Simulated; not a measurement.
# How phonons limit the conductivity of K

K (space group Im3̄m, No. 229), with a = 5.286 Å. Computed with PBE: phonons by linear response on 4 × 4 × 4 wavevectors and couplings interpolated to a 28 × 28 × 28 mesh, at the computed lattice constants.

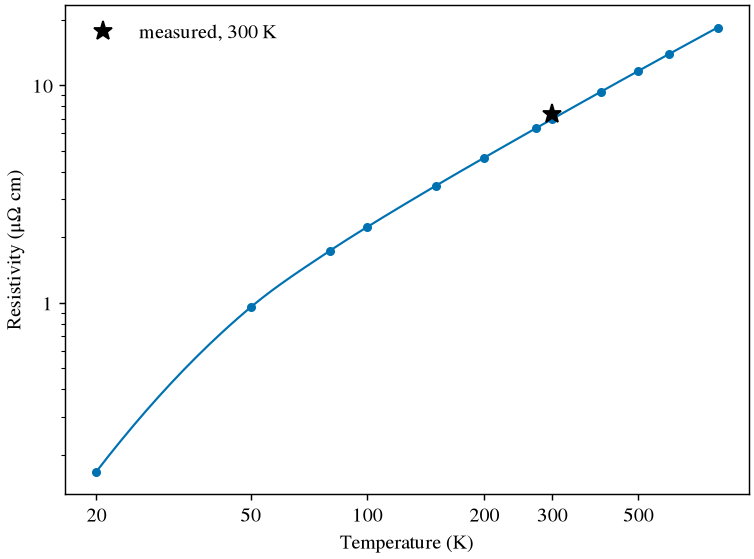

At 300 K scattering by phonons gives 6.99 μΩ cm. The measured resistivity of K is 7.39 μΩ cm, so the calculation is 5 % too low. Above room temperature the resistivity rises as T to the power 0.99, in proportion to T, as the number of phonons does. Impurities, defects and surfaces, which add to the resistivity of a real sample, are left out.

Run time: 50 s on 1 × NVIDIA GB200 (shared by up to 2 runs) with 16 threads of Arm Neoverse V2, shared host (DFPT phonons and electron-phonon coupling, PBE, K, 1 atom, k-mesh 16×16×16, cutoff 420 eV, q-mesh 4×4×4, dense mesh 28×28×28).
